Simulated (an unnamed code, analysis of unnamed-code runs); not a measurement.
# The vacancy V_S (site 2) in Li9S3N (Pm-3m) at charge 0

One charge state (0) of a vacancy in Li9S3N (Pm-3m), run in a cell of 78 host atoms with 1 S taken out.

Main program and level: unnamed code; plane-wave PAW DFT, PBEsol; relaxation and single points of a defect supercell.

**1. Set-up**

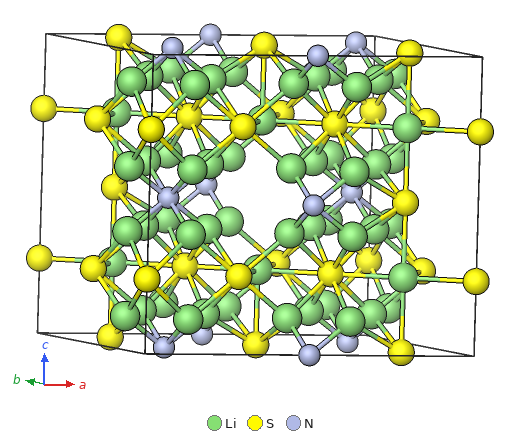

The starting structure, seen slightly off an axis (lithium green, sulfur yellow, nitrogen light blue). Some periodic images of atoms are drawn too.

The cell holds 77 atoms: 54 Li, 17 S and 6 N. Cell: a = 12.197 Å, b = 7.714 Å, c = 10.909 Å, α = 90.0°, β = 90.0°, γ = 108.4°. It derives from Li9S3N (space group Pm-3m). Nearest the centre at fractional (0.667, 0.833, 0.500): Li3 at 2.48 Å, Li54 at 2.48 Å, Li57 at 2.48 Å, Li9 at 2.48 Å, Li24 at 2.48 Å, Li51 at 2.48 Å, Li44 at 2.48 Å, Li26 at 2.48 Å.

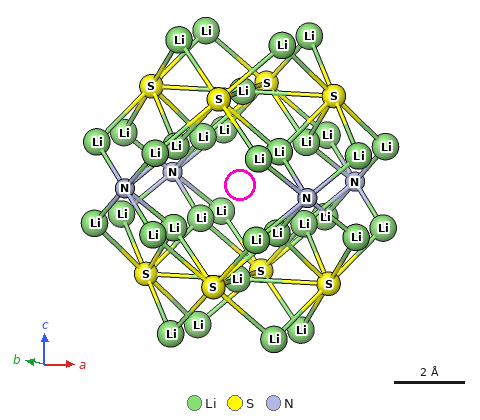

The atoms within 5 Å of the centre. A ring marks the centre wherever it is empty.

As a file:

```xyz
77
Lattice="10.9095 5.4547 0.0000 -5.4547 5.4547 0.0000 0.0000 0.0000 10.9095" Properties=species:S:1:pos:R:3 pbc="T T T"
Li   -1.1835    1.1835    4.2713
Li   -1.1835    6.6382    4.2713
Li    4.2713    6.6382    4.2713
Li    1.1835    1.1835    1.1835
Li    1.1835    6.6382    1.1835
Li    6.6382    6.6382    1.1835
Li   -1.1835    4.2713    4.2713
Li    4.2713    4.2713    4.2713
Li    4.2713    9.7260    4.2713
Li   -4.2713    4.2713    1.1835
Li    1.1835    4.2713    1.1835
Li    6.6382    4.2713    1.1835
Li   -1.1835    1.1835    1.1835
Li   -1.1835    6.6382    1.1835
Li    4.2713    6.6382    1.1835
Li   -1.1835    4.2713    1.1835
Li    4.2713    4.2713    1.1835
Li    4.2713    9.7260    1.1835
Li   -2.7274    2.7274    2.7274
Li    2.7274    2.7274    2.7274
Li    2.7274    8.1821    2.7274
Li   -4.2713    4.2713    4.2713
Li    1.1835    4.2713    4.2713
Li    6.6382    4.2713    4.2713
Li    1.1835    1.1835    4.2713
Li    1.1835    6.6382    4.2713
Li    6.6382    6.6382    4.2713
S    -2.7274    2.7274    0.0000
S     2.7274    2.7274    0.0000
S     2.7274    8.1821    0.0000
S     0.0000    2.7274    2.7274
S     5.4547    2.7274    2.7274
S     5.4547    8.1821    2.7274
S    -2.7274    5.4547    2.7274
S     2.7274    5.4547    2.7274
S     8.1821    5.4547    2.7274
N     0.0000    0.0000    0.0000
N     0.0000    5.4547    0.0000
N     5.4547    5.4547    0.0000
Li   -1.1835    1.1835    9.7260
Li   -1.1835    6.6382    9.7260
Li    4.2713    6.6382    9.7260
Li    1.1835    1.1835    6.6382
Li    1.1835    6.6382    6.6382
Li    6.6382    6.6382    6.6382
Li   -1.1835    4.2713    9.7260
Li    4.2713    4.2713    9.7260
Li    4.2713    9.7260    9.7260
Li   -4.2713    4.2713    6.6382
Li    1.1835    4.2713    6.6382
Li    6.6382    4.2713    6.6382
Li   -1.1835    1.1835    6.6382
Li   -1.1835    6.6382    6.6382
Li    4.2713    6.6382    6.6382
Li   -1.1835    4.2713    6.6382
Li    4.2713    4.2713    6.6382
Li    4.2713    9.7260    6.6382
Li   -2.7274    2.7274    8.1821
Li    2.7274    2.7274    8.1821
Li    2.7274    8.1821    8.1821
Li   -4.2713    4.2713    9.7260
Li    1.1835    4.2713    9.7260
Li    6.6382    4.2713    9.7260
Li    1.1835    1.1835    9.7260
Li    1.1835    6.6382    9.7260
Li    6.6382    6.6382    9.7260
S    -2.7274    2.7274    5.4547
S     2.7274    2.7274    5.4547
S     0.0000    2.7274    8.1821
S     5.4547    2.7274    8.1821
S     5.4547    8.1821    8.1821
S    -2.7274    5.4547    8.1821
S     2.7274    5.4547    8.1821
S     8.1821    5.4547    8.1821
N     0.0000    0.0000    5.4547
N     0.0000    5.4547    5.4547
N     5.4547    5.4547    5.4547
```

Screening for the image-charge correction: ε∞ = 4.54, ε0 = 11.18, from a response run on this crystal (DFPT, PBEsol) at that run's own cell.

The cell's shortest repeat is 7.7 Å.

**2. Relaxing the atoms, PBEsol**

Random displacements of about 0.03 Å break the site symmetry at the start, so that the relaxation can reach a distorted minimum if there is one. Forces are taken at the zone centre alone.

Contents of q0.relax_smeared/input.yaml:

```yaml
crystal:
  lattice:
    - [10.90945604, 5.45472802, 0.0]
    - [-5.45472802, 5.45472802, 0.0]
    - [0.0, 0.0, 5.45472802]
  atoms:
    - { symbol: Li, position: [0.0, 0.21696274, 0.78303726] }
    - { symbol: Li, position: [0.33333333, 0.8836294, 0.78303726] }
    - { symbol: Li, position: [0.66666667, 0.55029607, 0.78303726] }
    - { symbol: Li, position: [0.14464182, 0.07232091, 0.21696274] }
    - { symbol: Li, position: [0.47797516, 0.73898758, 0.21696274] }
    - { symbol: Li, position: [0.81130849, 0.40565425, 0.21696274] }
    - { symbol: Li, position: [0.18869151, 0.59434575, 0.78303726] }
    - { symbol: Li, position: [0.52202484, 0.26101242, 0.78303726] }
    - { symbol: Li, position: [0.85535818, 0.92767909, 0.78303726] }
    - { symbol: Li, position: [0.0, 0.78303726, 0.21696274] }
    - { symbol: Li, position: [0.33333333, 0.44970393, 0.21696274] }
    - { symbol: Li, position: [0.66666667, 0.1163706, 0.21696274] }
    - { symbol: Li, position: [0.0, 0.21696274, 0.21696274] }
    - { symbol: Li, position: [0.33333333, 0.8836294, 0.21696274] }
    - { symbol: Li, position: [0.66666667, 0.55029607, 0.21696274] }
    - { symbol: Li, position: [0.18869151, 0.59434575, 0.21696274] }
    - { symbol: Li, position: [0.52202484, 0.26101242, 0.21696274] }
    - { symbol: Li, position: [0.85535818, 0.92767909, 0.21696274] }
    - { symbol: Li, position: [0.0, 0.5, 0.5] }
    - { symbol: Li, position: [0.33333333, 0.16666667, 0.5] }
    - { symbol: Li, position: [0.66666667, 0.83333333, 0.5] }
    - { symbol: Li, position: [0.0, 0.78303726, 0.78303726] }
    - { symbol: Li, position: [0.33333333, 0.44970393, 0.78303726] }
    - { symbol: Li, position: [0.66666667, 0.1163706, 0.78303726] }
    - { symbol: Li, position: [0.14464182, 0.07232091, 0.78303726] }
    - { symbol: Li, position: [0.47797516, 0.73898758, 0.78303726] }
    - { symbol: Li, position: [0.81130849, 0.40565425, 0.78303726] }
    - { symbol: S, position: [0.0, 0.5, 0.0] }
    - { symbol: S, position: [0.33333333, 0.16666667, 0.0] }
    - { symbol: S, position: [0.66666667, 0.83333333, 0.0] }
    - { symbol: S, position: [0.16666667, 0.33333333, 0.5] }
    - { symbol: S, position: [0.5, 0.0, 0.5] }
    - { symbol: S, position: [0.83333333, 0.66666667, 0.5] }
    - { symbol: S, position: [0.16666667, 0.83333333, 0.5] }
    - { symbol: S, position: [0.5, 0.5, 0.5] }
    - { symbol: S, position: [0.83333333, 0.16666667, 0.5] }
    - { symbol: "N", position: [0.0, 0.0, 0.0] }
    - { symbol: "N", position: [0.33333333, 0.66666667, 0.0] }
    - { symbol: "N", position: [0.66666667, 0.33333333, 0.0] }
  supercell: [1, 1, 2]
  defects: [{ vacancy: 68 }]
basis:
  ecutwfc: 520
  xc_grid: 2
hamiltonian:
  xc: pbesol
kpoints:
  mp_grid: { grid: [1, 1, 1] }
scf:
  occupations: { method: fermi_dirac, width: 0.01 }
  max_iter: 60
output:
  forces: true
  charged_corrections: { epsilon: 4.54, static_epsilon: 11.18 }
relax:
  f_tol: 0.01
  max_steps: 80
  random_displacement: { amplitude: 0.03, seed: 8 }
checkpoint:
  write: "../q0.relax_smeared.run"
  compress: false
  write_wavefunctions: true
  write_every: 100000
```

On the command line:

```
$ dft run input.yaml --threads 4 --pin off --max-ram 7536MiB --backend cpu --events-out ev --progress --plain --runs-dir out
```

Numbers of over 12 decimals in the logs are rounded to 6 here.

What it wrote:

```text
[... repeated set-up lines and file paths are left out, and long positions are rounded to six places ...]
Engine: dft, x86_64-unknown-linux-gnu
Pseudopotentials: kind: paw
Pseudopotential: Li, paw, valence charge 3, recommended cutoff 420 eV (normal), Li.paw
Pseudopotential: S, paw, valence charge 6, recommended cutoff 420 eV (normal), S.paw
Pseudopotential: N, paw, valence charge 5, recommended cutoff 420 eV (normal), N.paw
Functional definition: PBEsol
  exchange = pbesol_x
  correlation = pbesol_c
Crystal: 77 atoms, lattice volume = 973.802 Å³
Basis set: ecut = 520 eV, 26229 PW (Γ), exchange–correlation on 192×120×180 points (8 copies of the dense FFT grid, shifted against one another)
Bands: 224, of which v1, the nominal top of the filled ones, is band 147 counted from 1 (146 counted from 0)
Symmetry: 1 space group operations
k-points: 1
Non-local potential: Li, projectors of the file, l = 0: 3, l = 1: 2, l = 2: 1
Non-local potential: S, projectors of the file, l = 0: 2, l = 1: 2, l = 2: 2
Non-local potential: N, projectors of the file, l = 0: 2, l = 1: 2, l = 2: 1
PAW form: soft (Blöchl's): semilocal exchange-correlation on the pseudo side does not see the compensation charge
PAW frozen core: S, regenerated for the run's functional, and the local potential with it (the file was generated under x = pbe(κ = 0.804, μ = 0.219515), c = pbe(β = 0.066725))
PAW frozen core: N, regenerated for the run's functional, and the local potential with it (the file was generated under x = pbe(κ = 0.804, μ = 0.219515), c = pbe(β = 0.066725))
PAW one-centre angular grid: Li, 110 points (default); XC on 64 Gauss nodes
PAW one-centre angular grid: S, 110 points (default); XC on 64 Gauss nodes
PAW one-centre angular grid: N, 110 points (default); XC on 64 Gauss nodes
Initial density: superposition of atomic densities (neutral atoms: chi_scale 0, normalization atom), corrected by the library's trained network
Initial wavefunctions: pseudopotential atomic-orbital guess
Functional: x = pbesol(κ = 0.804, μ = 0.123457), c = pbesol(β = 0.046)
SCF iter   1: F=—  HF=-28352.006401 eV  |F-HF|=—  |Δ(HF+E_count)|=         —  Δρ=4.91e-3  dr2=2.68e-1  ethr=1.77e-3  ⟨swp⟩=6.0  Hψ=1023  notcnv=0  defer=60
preconditioner: auto → Resta (q_TF=auto, 2.235 Å⁻¹)  ε∞=3.5  [insulator: Δε(μ)=1.544 eV  Ē_g=10.179 eV  σ=0.010 eV  W_gap=1.00  n_scr=176 (ndim 8)  ℏωp=16.2 eV  f_vac=0.000  D(μ)=0.00/eV (n_scr^D=0)  ε∞_Penn≈3.5]
SCF iter   2: F=—  HF=-28351.928123 eV  |F-HF|=—  |Δ(HF+E_count)|=   7.83e-2  Δρ=2.13e-3  dr2=5.58e-2  ethr=9.11e-5  ⟨swp⟩=2.0  Hψ=284  notcnv=0  defer=70
SCF iter   3: F=—  HF=-28351.914044 eV  |F-HF|=—  |Δ(HF+E_count)|=   1.41e-2  Δρ=4.50e-4  dr2=3.55e-3  ethr=1.90e-5  ⟨swp⟩=2.0  Hψ=237  notcnv=0  defer=70
SCF iter   4: F=—  HF=-28351.913745 eV  |F-HF|=—  |Δ(HF+E_count)|=   2.98e-4  Δρ=9.01e-5  dr2=1.37e-4  ethr=1.21e-6  ⟨swp⟩=2.0  Hψ=227  notcnv=0  defer=70
SCF iter   5: F=—  HF=-28351.913916 eV  |F-HF|=—  |Δ(HF+E_count)|=   1.71e-4  Δρ=1.95e-5  dr2=5.51e-6  ethr=4.65e-8  ⟨swp⟩=2.0  Hψ=227  notcnv=0  defer=70
SCF iter   6: F=-28351.913916 eV  HF=-28351.913916 eV  |F-HF|=1.87e-7  |Δ(HF+E_count)|=   7.81e-8  Δρ=4.94e-6  dr2=4.54e-7  ethr=8.50e-10  ⟨swp⟩=4.0  Hψ=553  notcnv=0
SCF 1 converged in 6 iterations: F = -28351.913916 eV  dr2 = 4.54e-7
  greatest PAW one-centre occupation: 1.000 electrons in one spin orbital (limit 2), on the Li atom at site 52 (counted from 0), in its partial waves of l = 0
relax step   1: F+E_penalty+E_count = -28351.91391572 eV  Δ(F+E_penalty+E_count) = +0.000e0 eV  max|allowed force component| = 2.925e-1 eV/Å  Δτ_max = 0.0000 Å  (6 SCF iters, dr2 threshold 2.50e-6 eV, accepted)
[... the SCF cycles and remarks between the steps are left out from here to the last step ...]
relax step   2: F+E_penalty+E_count = -28352.09748142 eV  Δ(F+E_penalty+E_count) = -1.836e-1 eV  max|allowed force component| = 1.732e-1 eV/Å  Δτ_max = 0.1461 Å  (6 SCF iters, dr2 threshold 5.35e-6 eV, accepted)
relax step   3: F+E_penalty+E_count = -28352.06228675 eV  Δ(F+E_penalty+E_count) = +3.519e-2 eV  max|allowed force component| = 1.755e-1 eV/Å  Δτ_max = 0.0598 Å  (6 SCF iters, dr2 threshold 1.88e-6 eV, rejected (line search))
relax step   4: F+E_penalty+E_count = -28352.13492598 eV  Δ(F+E_penalty+E_count) = -3.744e-2 eV  max|allowed force component| = 6.003e-2 eV/Å  Δτ_max = 0.0298 Å  (6 SCF iters, accepted)
relax step   5: F+E_penalty+E_count = -28352.14003777 eV  Δ(F+E_penalty+E_count) = -5.112e-3 eV  max|allowed force component| = 1.145e-2 eV/Å  Δτ_max = 0.0248 Å  (6 SCF iters, dr2 threshold 4.33e-7 eV, accepted)
SCF iter   1: F=—  HF=-28352.140191 eV  |F-HF|=—  |Δ(HF+E_count)|=         —  Δρ=2.16e-4  dr2=4.80e-4  ethr=2.13e-6  ⟨swp⟩=6.0  Hψ=564  notcnv=0  defer=70
SCF iter   2: F=—  HF=-28352.140154 eV  |F-HF|=—  |Δ(HF+E_count)|=   3.73e-5  Δρ=1.11e-4  dr2=1.16e-4  ethr=1.63e-7  ⟨swp⟩=1.0  Hψ=258  notcnv=0  defer=71
SCF iter   3: F=—  HF=-28352.140127 eV  |F-HF|=—  |Δ(HF+E_count)|=   2.72e-5  Δρ=1.33e-5  dr2=2.42e-6  ethr=3.96e-8  ⟨swp⟩=2.0  Hψ=227  notcnv=0  defer=71
SCF iter   4: F=—  HF=-28352.140200 eV  |F-HF|=—  |Δ(HF+E_count)|=   7.28e-5  Δρ=3.25e-6  dr2=1.11e-7  ethr=8.22e-10  ⟨swp⟩=2.0  Hψ=298  notcnv=0  defer=71
iter 5 did not close the SCF: its close was put off for the readings that it lacked (scf_convergence_deferred on its scf_iter line)
SCF iter   5: F=-28352.140200 eV  HF=-28352.140200 eV  |F-HF|=3.47e-9  |Δ(HF+E_count)|=   2.65e-8  Δρ=9.14e-7  dr2=9.35e-9  ethr=3.79e-11  ⟨swp⟩=2.0  Hψ=225  notcnv=0  defer=71
SCF iter   6: F=-28352.140200 eV  HF=-28352.140200 eV  |F-HF|=2.18e-11  |Δ(HF+E_count)|=  4.73e-10  Δρ=1.89e-7  dr2=3.92e-10  ethr=3.18e-12  ⟨swp⟩=1.0  Hψ=455  notcnv=0
SCF 6 converged in 6 iterations: F = -28352.140200 eV  dr2 = 3.92e-10
relax step   6: F+E_penalty+E_count = -28352.14019959 eV  Δ(F+E_penalty+E_count) = -1.618e-4 eV  max|allowed force component| = 6.287e-3 eV/Å  Δτ_max = 0.0073 Å  (6 SCF iters, accepted)
NSCF: frozen V_eff on 1 k-points
the band table was solved once a step of the walk had ended and its energy, with any forces and stress, was formed, with the checks that follow a solve (946 applications of the Hamiltonian). They found nothing against the state; [...]
SCF converged after 6 iterations
Free energy (F): -28352.140200 eV
Harris-Foulkes:  -28352.140200 eV  (|F-HF|=2.18e-11)
Internal energy: -28352.140200 eV  (E = F + TS)
E sigma→0 (E₀):  -28352.140200 eV
Fermi energy:    5.229733 eV
--- Per-component energies (eV) ---
  E_band       = -4498.589392
  E_kinetic    = 3837.848032
  E_local      = -9819.730150  (includes V_loc(G=0)·N_el)
  E_nonlocal   = -1030.081379
  E_hartree    = 3040.256589
  E_xc         = -2603.193129
  E_vxc        = -2736.917823  (∫ρ·V_xc dr)
  E_paw        = -11724.446069  (= ΣΔE_a)
  E_vpaw       = -830.215533  (= ΣTr[D̂ρ^β])
  E_aug_tail   = -0.005956  (compensation charges beyond the density's cutoff)
  E_ewald      = -10054.009869
  E_core_change = 1.221731  (= ΣΔE_core)
  E_smearing   = -0.000000  (= −TS)
  E_closure    = 0.000000  (closes the sum)
  Σ components = -28352.140200   (vs F -28352.140200, Δ=0.00e0)
--- Forces (eV/Å), atoms counted from 1 ---
  atom   1  Li    -0.00199276    -0.00219829    -0.00224911
  atom   2  Li     0.00589154    -0.00130782    -0.00111255
  atom   3  Li    -0.00337335     0.00429442    -0.00153443
  [... 5 atoms left out ...]
  atom   9  Li    -0.00060828     0.00335325    -0.00007902
  [... 11 atoms left out ...]
  atom  21  Li     0.00140881     0.00037592    -0.00155992
  [... 2 atoms left out ...]
  atom  24  Li    -0.00495951    -0.00369528    -0.00197155
  [... 1 atom left out ...]
  atom  26  Li    -0.00384627     0.00408925     0.00029978
  [... 17 atoms left out ...]
  atom  44  Li     0.00171024     0.00096201    -0.00069986
  [... 6 atoms left out ...]
  atom  51  Li     0.00485189    -0.00549785     0.00265334
  [... 2 atoms left out ...]
  atom  54  Li     0.00517404     0.00369843     0.00185280
  [... 2 atoms left out ...]
  atom  57  Li    -0.00256334    -0.00101314    -0.00208437
  [... 2 atoms left out ...]
  atom  60  Li    -0.00132715     0.00138596     0.00364745
  [... 17 atoms left out ...]
  max |Σ_I F_I| component: 2.82e-6 eV/Å
--- Band table (eV) ---
  k-point 0: bands = ["-41.8059", "-41.8049", "-41.8023", "-41.8015", [... 216 left out ...] "11.3730", "11.6007", "11.6453", "11.6761"]
--- Relaxed structure (6 steps of the walk, 5 accepted, 0 SCFs on fresh bases) ---
  F+E_penalty+E_count = -28352.14019959 eV   max|allowed force component| = 6.287e-3 eV/Å
  atoms:
    - { symbol: Li, position: [-0.001786, 0.216792, 0.392842] }
    - { symbol: Li, position: [0.334789, 0.885193, 0.392828] }
    - { symbol: Li, position: [0.666582, 0.549258, 0.387792] }
    [... 5 atoms left out ...]
    - { symbol: Li, position: [0.854172, 0.927368, 0.388630] }
    [... 11 atoms left out ...]
    - { symbol: Li, position: [0.666536, 0.833657, 0.237400] }
    [... 2 atoms left out ...]
    - { symbol: Li, position: [0.666711, 0.117898, 0.387927] }
    [... 1 atom left out ...]
    - { symbol: Li, position: [0.478845, 0.739693, 0.388584] }
    [... 17 atoms left out ...]
    - { symbol: Li, position: [0.478720, 0.739765, 0.611529] }
    [... 6 atoms left out ...]
    - { symbol: Li, position: [0.666618, 0.118194, 0.612076] }
    [... 2 atoms left out ...]
    - { symbol: Li, position: [0.666394, 0.549440, 0.611939] }
    [... 2 atoms left out ...]
    - { symbol: Li, position: [0.854447, 0.927680, 0.611601] }
    [... 2 atoms left out ...]
    - { symbol: Li, position: [0.666570, 0.833650, 0.762393] }
    [... 17 atoms left out ...]
```

The job ended after 20 s (4 threads of Intel Xeon Platinum 8488C (Sapphire Rapids), shared host; peak memory 1.4 GiB).

Relaxation path:

```csv
step,energy less that of the first step (eV),largest force component (eV/Å)
1,0.0000,0.2925
2,-0.1836,0.1732
3,-0.1484,0.1755
4,-0.2210,0.0600
5,-0.2261,0.0115
6,-0.2263,0.0063
```

Relaxation step 3 was tried and not accepted.

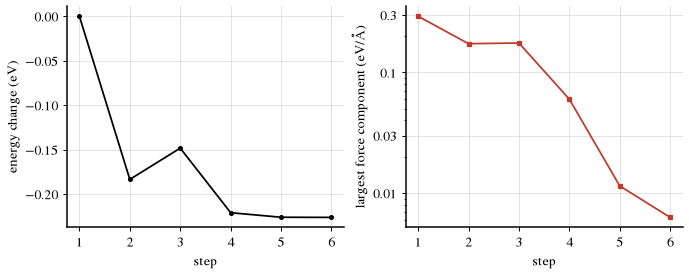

Energy and largest force along the relaxation.

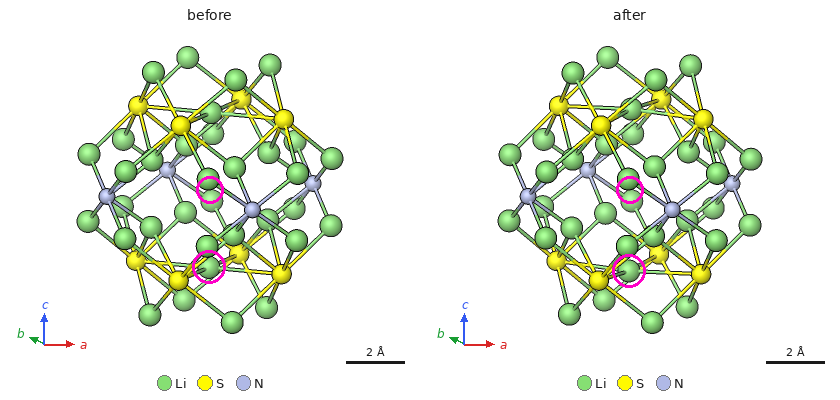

Before and after: the atoms that start within 5 Å of the centre. Li21, which moves most, is ringed if it is among them. A ring with no atom in it marks the empty centre.

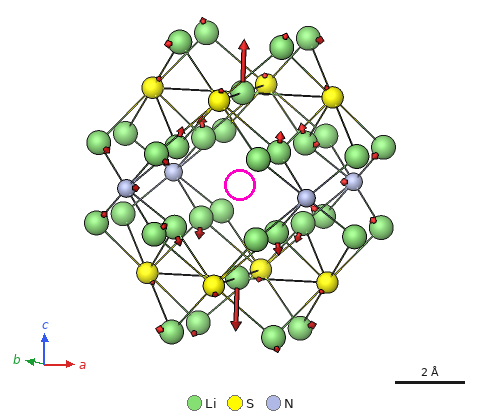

Displacements in the relaxation from the typed sites near the centre, exaggerated, the mean shift taken out; the longest in the cell stands for 0.14 Å. A ring marks the centre wherever it is empty.

The atoms that moved most (Å, from the sites as typed, ahead of the random displacement, the mean shift of all atoms taken out):

```csv
atom,dx,dy,dz,length
Li21,0.000,0.000,-0.137,0.137
Li60,0.000,0.000,0.136,0.136
Li3,0.008,-0.008,-0.040,0.042
Li51,-0.007,0.008,0.040,0.041
Li24,-0.005,0.007,-0.039,0.040
Li54,0.005,-0.008,0.038,0.039
Li57,-0.007,-0.006,0.035,0.036
Li44,0.007,0.007,0.034,0.035
```

The largest force component ends at 0.0063 eV/Å, within the tolerance of 0.01 eV/Å. The energy fell by 0.23 eV, counted from the randomly displaced start.

The atoms nearest to the centre after the run:

```csv
atom,distance (Å)
Li9,2.487
Li26,2.490
Li57,2.491
Li44,2.492
Li54,2.507
Li3,2.510
Li24,2.513
Li51,2.515
```

(Part 1 of 2 ends here.)

[Logs are printed without paths, hosts, clocks, repeated set-up lines and the standing remarks that a program may print on its own settings, such as how far it seeks lower states.]

[Hosts, paths, dates, database ids (printed as entryN), source tags and the programs' standing remarks are cut or masked in the printed files.]

[A defect's name tells the site on which it was built; relaxed atoms can leave that site.]

[For some hosts the program warned that the k-mesh of the response run may be too coarse for force constants and the static dielectric constant; such warnings are not shown here.]
